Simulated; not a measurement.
# The cluster TiS2−: structure and electronic state

Aim: characterise the cluster TiS2− as a doublet: its structure, frontier levels and distribution of charge and spin.

Method: UKS PBE0-D4/def2-TZVPD; program: unnamed code, Gaussian basis.

Plan: a search for the lowest solution at PBE0-D4/def2-SVP; a single point at PBE0-D4/def2-TZVPD.

## Step 1: The structure

The geometry is that of the doublet, from an earlier relaxation (PBE-D4/def2-TZVPD). At that level it is the lowest of the isomers that a small search found.

3 atoms, charge -1, spin multiplicity 2.

Atoms are counted from 1 here; the program's logs count them from 0.

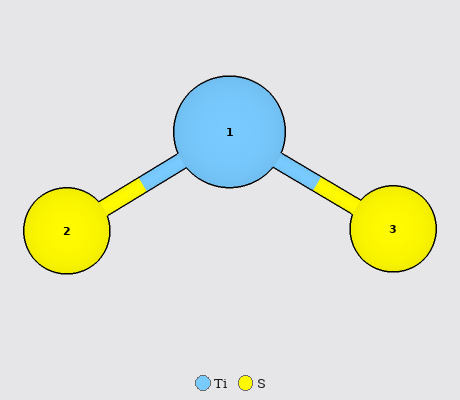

The geometry (titanium blue, sulfur yellow); atoms are numbered from 1 in the order of the file.

No spin-orbit coupling is included. The ion is computed in the gas phase, without counter-ions or solvent.

Bonds by kind at the end (by distance):

| bond | count | shortest (Å) | longest (Å) |
| --- | --- | --- | --- |
| S–Ti | 2 | 2.142 | 2.142 |

## Step 2: Searching for the lowest solution, PBE0-D4/def2-SVP

start.molden holds the orbitals of an earlier run on this state, given as this run's starting guess.

The input, in.yaml:

```yaml
crystal:
  periodic: [false, false, false]
  atoms:
    - {symbol: Ti, position_ang: [0.645184, 0.352570, -0.014860]}
    - {symbol: S, position_ang: [-0.530971, 0.129235, -1.791096]}
    - {symbol: S, position_ang: [-0.114213, -0.481805, 1.805956]}
basis:
  gaussian: {orbitals: def2-SVP, initial_orbitals: start.molden}
total_charge: -1
magnetization: {spin_polarized: true, initial_magnetization: 1}
hamiltonian: {xc: pbe0, dispersion: d4}
output: {orbitals: {seedname: orbitals}}
```

Started as:

```sh
$ dft run in.yaml --threads 4 --pin off --events-out ev --progress --plain --max-ram 3916MiB
```

The program printed:

```text
Functional definition: PBE0
  name "PBE0"
  cite "Adamo & Barone, J. Chem. Phys. 110, 6158 (1999) doi:10.1063/1.478522"
  cite "Perdew, Burke & Ernzerhof, Phys. Rev. Lett. 77, 3865 (1996) doi:10.1103/PhysRevLett.77.3865"
  parent pbe
  parameter a = 0.25
  parameter kappa = 0.804
  parameter beta = 0.06672455060314922
  exchange = (1 - a)*pbe_x(kappa = kappa, mu = beta*pi^2/3) + a*exact_x
  correlation = pbe_c(beta = beta)
666 factors; integrals over basis functions are off by at most 7.9e-4 eV
mean field evaluation 1: about -44750.6884 eV, gradient 4.8e1 eV
mean field evaluation 2: about -44757.6373 eV, gradient 7.0e0 eV
mean field evaluation 4: about -44762.3255 eV, gradient 7.7e0 eV
mean field evaluation 8: about -44765.6836 eV, gradient 2.6e-1 eV
mean field evaluation 16: about -44765.6908 eV, gradient 2.1e-5 eV
mean field evaluation 32: about -44765.6877 eV, gradient 2.4e-1 eV
mean field evaluation 64: about -44765.6908 eV, gradient 4.0e-6 eV
mean field -44765.69077211 eV, -1645.1087925999 hartree, gradient 4.0e-6 eV, S^2 0.775991; 5 other end points of the search recorded, 0 dependent functions left out
reference -44765.69081891 eV, -1645.1087943199 hartree; 28, 27 occupied and 39, 40 virtual orbitals, 666 factors
Total energy: -44765.78089967 eV, -1645.1121047266 hartree
```

Wall time 3.9 s (4 threads of Arm Neoverse V2, shared host).

HOMO -0.43 eV, LUMO 2.48 eV (over both spins); ⟨S²⟩ 0.776 (pure: 0.75).

## Step 3: Single point, PBE0-D4/def2-TZVPD

Changes to in.yaml since step 2:

```diff
@@ -7,3 +7,3 @@
 basis:
-  gaussian: {orbitals: def2-SVP, initial_orbitals: start.molden}
+  gaussian: {orbitals: def2-TZVPD, initial_orbitals: start.molden}
 total_charge: -1
@@ -11,2 +11,3 @@
 hamiltonian: {xc: pbe0, dispersion: d4}
+scf: {omitted_lower_state_checks: [starts]}
 output: {orbitals: {seedname: orbitals}}
```

Launched as before.

The program printed (excerpt; [...] marks lines left out):

```text
Functional definition: PBE0
  name "PBE0"
  cite "Adamo & Barone, J. Chem. Phys. 110, 6158 (1999) doi:10.1063/1.478522"
  cite "Perdew, Burke & Ernzerhof, Phys. Rev. Lett. 77, 3865 (1996) doi:10.1103/PhysRevLett.77.3865"
  parent pbe
[...]
1120 factors; their error is unknown
[...]
mean field -44776.71987159 eV, -1645.5141045302 hartree, gradient 2.7e-6 eV, S^2 0.773226; 0 other end points of the search recorded, 0 dependent functions left out
reference -44776.71990477 eV, -1645.5141057496 hartree; 28, 27 occupied and 112, 113 virtual orbitals, 1120 factors
Total energy: -44776.80998553 eV, -1645.5174161562 hartree
Checks for a lower state left out: starts
```

Wall time 8 s (4 threads of Arm Neoverse V2, shared host); peak memory 0.65 GiB.

From the report: HOMO -1.11 eV, LUMO 1.51 eV (over both spins); ⟨S²⟩ 0.773 (pure: 0.75).

Mulliken charges, from this run's orbitals:

```csv
atom,value (e)
Ti1,0.41
S2,-0.70
S3,-0.70
```

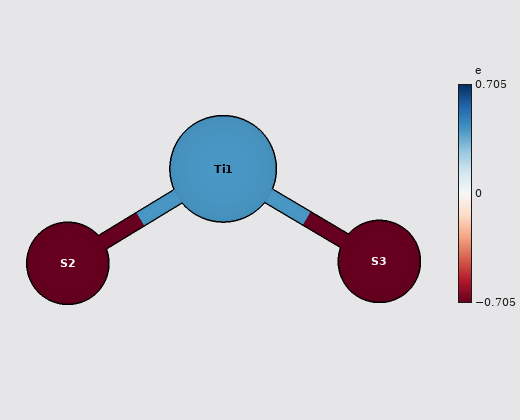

Mulliken charges, from this run's orbitals, as colours on the atoms.

Mulliken spin populations:

| atom | value (e) |
| --- | --- |
| Ti1 | 1.36 |
| S2 | -0.18 |
| S3 | -0.18 |

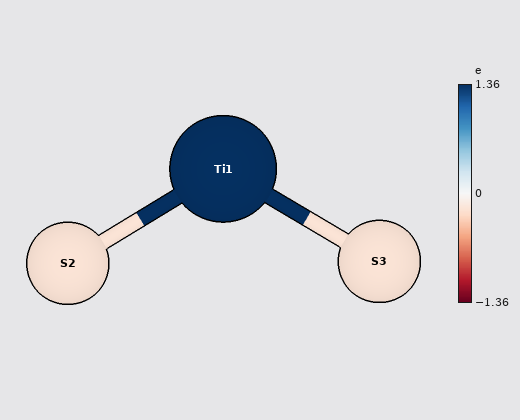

Mulliken spin populations, as colours on the atoms.

Largest Mayer bond orders: Ti1–S2 1.86; Ti1–S3 1.86.

The fields below are evaluated on a grid from the run's orbitals.

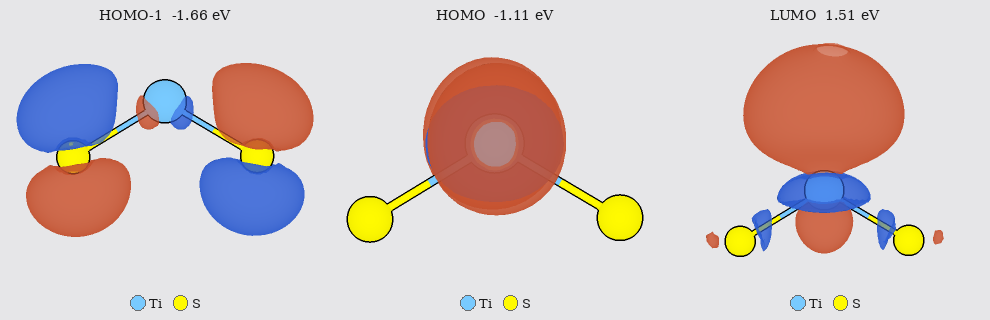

Frontier orbitals at PBE0-D4/def2-TZVPD (alpha spin); each surface holds 70 % of the orbital's density, blue and red mark the sign. The LUMO is diffuse and is cut off by the edge of the grid.

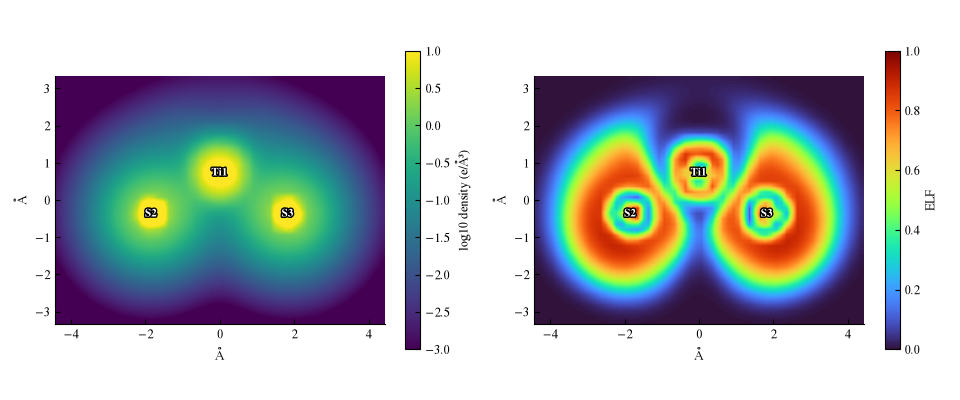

Density (left) and ELF (right) in a plane through or near 3 of the atoms.

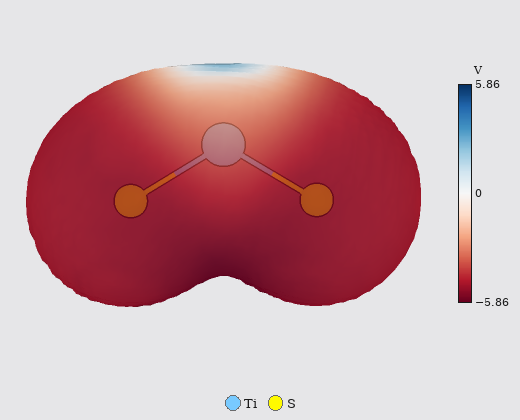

The potential that a unit positive charge feels on the 0.002 e/bohr³ surface, from -5.86 V near S3 to 1.60 V near Ti1.

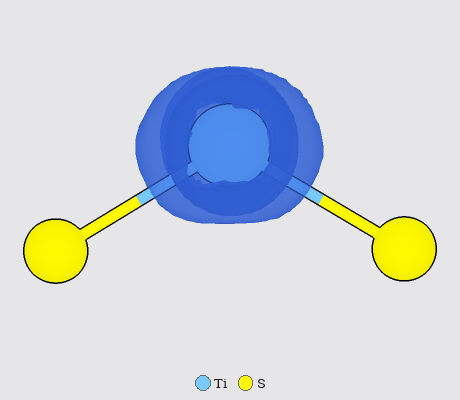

Spin density at ±0.05 e/Å³ (alpha excess blue, beta excess red).

## Step 4: Results

| quantity | value |
| --- | --- |
| point group | C2v |
| near neighbours of the metal | S 2.14, S 2.14 Å |
| HOMO, LUMO at PBE0-D4/def2-TZVPD (over both spins) | -1.11, 1.51 eV |
| ⟨S²⟩ | 0.773 |
| charge on the metal (Mulliken, PBE0-D4/def2-TZVPD) | +0.41 e |
| spin on the metal (Mulliken) | 1.36 |

Of 1 unpaired electron, 1.36 sit on the metal by Mulliken's count, more than all: the ligands carry opposite spin. No usable vibrations, so a minimum isn't proven. The alpha HOMO lies nearest to Ti1 91 % and the alpha LUMO to Ti1 89 %. Whether this spin is the lowest isn't tested here.
